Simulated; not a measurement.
# C₄H₁₂AlN: Born-Oppenheimer dynamics

What does C₄H₁₂AlN do in its first 30 fs with a Nosé-Hoover thermostat, with the temperature set to 1500 K?

Method: PBE/6-31G* with D3(BJ) with three-body dispersion; program: unnamed code, Gaussian basis.

1 further run of the same task is left out (it didn't finish). Runs told in other sessions of the task aren't counted.

## (1) The geometry

An earlier PBE0-D4 in a triple-zeta def2 set relaxation fixed the geometry.

SMILES `CC(C)(C)[NH][AlH2]`, 18 atoms, charge 0, spin multiplicity 1.

Atoms are counted from 1 here; the program's logs count them from 0.

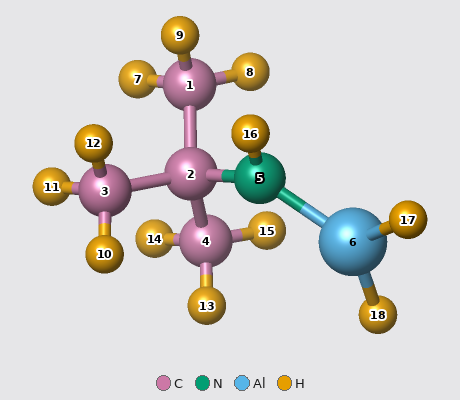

The geometry (carbon pink, nitrogen teal, aluminium blue, hydrogen amber); atoms are numbered from 1 in the order of the file.

Geometry (Å):

```mol
C4H12AlN
  3D, bonds by distance, orders not assigned

 18 17  0  0  0  0  0  0  0  0999 V2000
   -0.2613   -1.7198    0.1916 C   0  0
    0.1993   -0.2861   -0.0718 C   0  0
    1.7267   -0.2460   -0.1208 C   0  0
   -0.3627    0.1898   -1.4027 C   0  0
   -0.2774    0.5832    0.9967 N   0  0
   -1.3247    2.0093    1.0778 Al  0  0
    0.0978   -2.4005   -0.5848 H   0  0
   -1.3520   -1.7696    0.2208 H   0  0
    0.1199   -2.0760    1.1530 H   0  0
    2.0744    0.7705   -0.3176 H   0  0
    2.1157   -0.9044   -0.9020 H   0  0
    2.1510   -0.5704    0.8338 H   0  0
   -0.0458    1.2129   -1.6210 H   0  0
   -0.0137   -0.4529   -2.2135 H   0  0
   -1.4556    0.1676   -1.3995 H   0  0
    0.0922    0.2749    1.8880 H   0  0
   -1.5285    2.5944    2.5369 H   0  0
   -1.9926    2.6344   -0.2130 H   0  0
  1  2  8  0
  2  3  8  0
  2  4  8  0
  2  5  8  0
  5  6  8  0
  1  7  8  0
  1  8  8  0
  1  9  8  0
  3 10  8  0
  3 11  8  0
  3 12  8  0
  4 13  8  0
  4 14  8  0
  4 15  8  0
  5 16  8  0
  6 17  8  0
  6 18  8  0
M  END
```

## (2) Dynamics

in.yaml reads:

```yaml
crystal:
  periodic: [false, false, false]
  atoms:
    - {symbol: C, position_ang: [-0.261314, -1.719813, 0.191650]}
    - {symbol: C, position_ang: [0.199252, -0.286074, -0.071816]}
    - {symbol: C, position_ang: [1.726709, -0.245995, -0.120786]}
    - {symbol: C, position_ang: [-0.362730, 0.189770, -1.402710]}
    - {symbol: N, position_ang: [-0.277433, 0.583219, 0.996666]}
    - {symbol: Al, position_ang: [-1.324747, 2.009296, 1.077826]}
    - {symbol: H, position_ang: [0.097750, -2.400492, -0.584844]}
    - {symbol: H, position_ang: [-1.351992, -1.769623, 0.220790]}
    - {symbol: H, position_ang: [0.119912, -2.076010, 1.153022]}
    - {symbol: H, position_ang: [2.074372, 0.770522, -0.317562]}
    - {symbol: H, position_ang: [2.115680, -0.904437, -0.902041]}
    - {symbol: H, position_ang: [2.151024, -0.570380, 0.833774]}
    - {symbol: H, position_ang: [-0.045756, 1.212874, -1.621043]}
    - {symbol: H, position_ang: [-0.013664, -0.452924, -2.213488]}
    - {symbol: H, position_ang: [-1.455607, 0.167616, -1.399506]}
    - {symbol: H, position_ang: [0.092236, 0.274864, 1.887993]}
    - {symbol: H, position_ang: [-1.528470, 2.594405, 2.536877]}
    - {symbol: H, position_ang: [-1.992622, 2.634383, -0.213004]}
basis:
  gaussian: {orbitals: "6-31G*"}
hamiltonian: {xc: {name: PBE}, dispersion: d3bjatm}
md: {timestep: 1 fs, n_steps: 30, ensemble: nvt_nose_hoover, temperature: 1500, initial_velocities: maxwell_boltzmann, seed: 832}
```

On the command line:

```bash
dft run in.yaml --threads 4 --pin off --events-out ev --progress --plain --max-ram 11315MiB
```

The program printed, shortened:

```text
Functional definition: PBE
  name "PBE"
  cite "Perdew, Burke & Ernzerhof, Phys. Rev. Lett. 77, 3865 (1996) doi:10.1103/PhysRevLett.77.3865"
  parent pbe
[...]
1588 factors; their error is unknown
[...]
mean field -12418.90312067 eV, -456.3862718498 hartree, gradient 1.3e-5 eV, S^2 0.000000; 0 other end points of the search recorded, 0 dependent functions left out
[...]
reference -12418.90316666 eV, -456.3862735397 hartree; 28, 28 occupied and 90, 90 virtual orbitals, 1588 factors
md step     0: t =     0.00 fs  T =  1500.0 K  F+E_penalty+E_count = -12419.33318039 eV  E_kin = 3.102240 eV  conserved = -12416.23094042 eV  (29 SCF iters)
[...]
md step     7: t =     7.00 fs  T =   719.4 K  F+E_penalty+E_count = -12417.68845985 eV  E_kin = 1.487860 eV  conserved = -12416.20275031 eV  (31 SCF iters, 3 dispersion substeps)
[...]
md step    14: t =    14.00 fs  T =   608.9 K  F+E_penalty+E_count = -12417.40554396 eV  E_kin = 1.259319 eV  conserved = -12416.15901375 eV  (30 SCF iters, 3 dispersion substeps)
[...]
md step    21: t =    21.00 fs  T =   606.0 K  F+E_penalty+E_count = -12417.36932901 eV  E_kin = 1.253406 eV  conserved = -12416.14413131 eV  (31 SCF iters, 3 dispersion substeps)
[...]
md step    28: t =    28.00 fs  T =   620.8 K  F+E_penalty+E_count = -12417.39542161 eV  E_kin = 1.283926 eV  conserved = -12416.16455761 eV  (31 SCF iters, 3 dispersion substeps)
[...]
Atom 2 at     1.700009    -0.253194    -0.180292 Å, force    -0.290837     2.086488     2.934282 eV/Å
Atom 3 at    -0.383184     0.216316    -1.386291 Å, force     0.005281     0.676459    -1.510172 eV/Å
Atom 4 at    -0.238947     0.514180     1.053283 Å, force    -1.881220     1.656896    -0.581742 eV/Å
Atom 5 at    -1.325113     2.094626     1.066291 Å, force     1.323686    -1.991978     0.194139 eV/Å
Atom 6 at     0.097632    -2.552168    -0.504436 Å, force     0.712144    -0.081698    -0.860696 eV/Å
Atom 7 at    -1.244163    -1.897922     0.160578 Å, force    -2.951515    -0.246305     0.650442 eV/Å
Atom 8 at     0.228983    -2.188259     1.175096 Å, force    -0.549899     0.555372    -0.302995 eV/Å
Atom 9 at     2.073247     0.689059    -0.580099 Å, force    -0.440497     0.608181    -0.932631 eV/Å
Atom 10 at     2.244172    -1.023129    -0.713092 Å, force     0.334395    -0.865385     0.470525 eV/Å
Atom 11 at     1.850615     0.098747     0.942644 Å, force     1.120987    -1.951969    -1.536301 eV/Å
Atom 12 at    -0.385423     1.310554    -1.239538 Å, force    -0.414149     0.000182    -0.203337 eV/Å
Atom 13 at     0.204074     0.119678    -2.346532 Å, force     0.391041    -0.448353     1.056108 eV/Å
Atom 14 at    -1.339113    -0.153495    -1.738683 Å, force    -1.076319     0.018502     0.396526 eV/Å
Atom 15 at    -0.026632     0.168215     2.002711 Å, force    -0.042921    -0.445462    -0.557732 eV/Å
Atom 16 at    -1.916772     2.305472     2.516983 Å, force    -0.103553     0.266120     0.208296 eV/Å
Atom 17 at    -1.381358     2.983776    -0.221625 Å, force    -0.222720     0.332596    -0.245771 eV/Å
Dipole moment:     0.034786    -0.169894    -0.083582 e Å
```

It took 62 s on 4 threads of Arm Neoverse V1, shared host.

## (3) The trajectory

Every 2 steps, with energies from the start:

| time (fs) | T (K) | potential (meV) | conserved (meV) | C4–H13 (Å) |
| --- | --- | --- | --- | --- |
| 0.0 | 1500 | 0.0 | 0.00 | 1.093 |
| 2.0 | 1052 | 991.3 | 64.83 | 1.254 |
| 4.0 | 623 | 1890.4 | 76.85 | 1.295 |
| 6.0 | 705 | 1693.0 | 48.47 | 1.194 |
| 8.0 | 587 | 1943.9 | 52.22 | 1.014 |
| 10.0 | 771 | 1561.6 | 48.41 | 0.985 |
| 12.0 | 1011 | 1051.2 | 29.99 | 1.158 |
| 14.0 | 609 | 1927.6 | 71.93 | 1.290 |
| 16.0 | 568 | 2010.6 | 66.76 | 1.287 |
| 18.0 | 749 | 1612.8 | 38.58 | 1.152 |
| 20.0 | 582 | 1996.0 | 71.45 | 0.983 |
| 22.0 | 845 | 1411.8 | 25.60 | 1.016 |
| 24.0 | 857 | 1419.2 | 49.19 | 1.193 |
| 26.0 | 535 | 2115.4 | 73.70 | 1.295 |
| 28.0 | 621 | 1937.8 | 66.38 | 1.259 |
| 30.0 | 831 | 1477.0 | 31.31 | 1.104 |

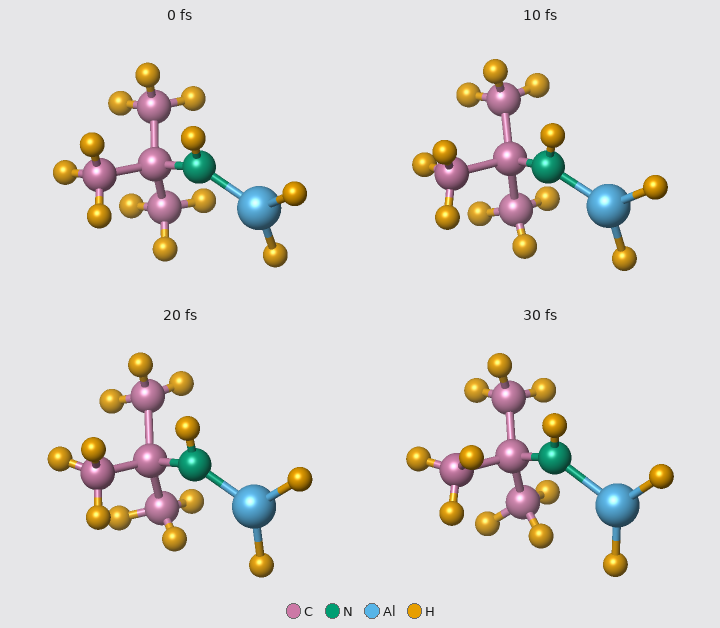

Four frames; sticks are those of the first frame.

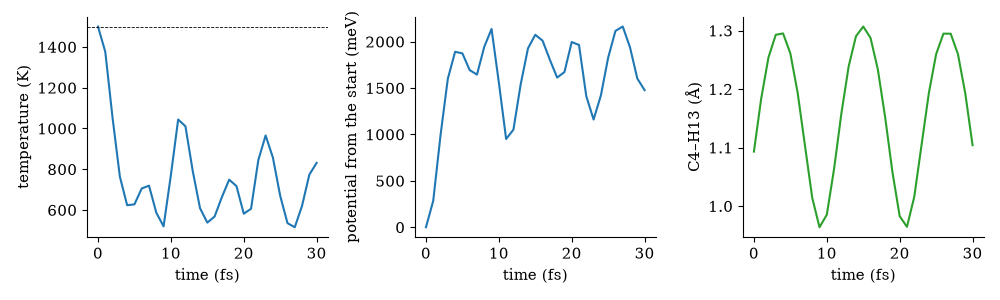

Temperature (the set value dashed), potential energy and the bond that swings most.

Positions (Å) and forces (eV/Å) at 30.0 fs:

```xyz
18

C    -0.218   -1.807    0.217    2.047   -0.250    0.343
C     0.147   -0.362   -0.100    2.039    0.081    0.478
C     1.700   -0.253   -0.180   -0.291    2.086    2.934
C    -0.383    0.216   -1.386    0.005    0.676   -1.510
N    -0.239    0.514    1.053   -1.881    1.657   -0.582
Al   -1.325    2.095    1.066    1.324   -1.992    0.194
H     0.098   -2.552   -0.504    0.712   -0.082   -0.861
H    -1.244   -1.898    0.161   -2.952   -0.246    0.650
H     0.229   -2.188    1.175   -0.550    0.555   -0.303
H     2.073    0.689   -0.580   -0.440    0.608   -0.933
H     2.244   -1.023   -0.713    0.334   -0.865    0.471
H     1.851    0.099    0.943    1.121   -1.952   -1.536
H    -0.385    1.311   -1.240   -0.414    0.000   -0.203
H     0.204    0.120   -2.347    0.391   -0.448    1.056
H    -1.339   -0.153   -1.739   -1.076    0.019    0.397
H    -0.027    0.168    2.003   -0.043   -0.445   -0.558
H    -1.917    2.305    2.517   -0.104    0.266    0.208
H    -1.381    2.984   -0.222   -0.223    0.333   -0.246
```

## (4) What came out

| quantity | value |
| --- | --- |
| length | 30 steps of 1.0 fs |
| temperature, first and last frame | 1500, 831 K |
| temperature, second half | mean 690 K, from 515 to 966 K |
| swing of the potential | 2163 meV |
| largest change of the conserved energy | 105.46 meV |
| range of C4–H13 | 0.964 to 1.307 Å |

What this shows: From 1500 K at the start the temperature swings between 515 and 1500 K: with 18 atoms it has no steady value yet; energy flows between kinetic and potential parts, and any thermostat adds or takes heat. The conserved energy moves by 105.46 meV, 4.9 % of the potential's swing. C4–H13 swings most, by 0.34 Å; no bond breaks. A run of 30 fs gives no averages.
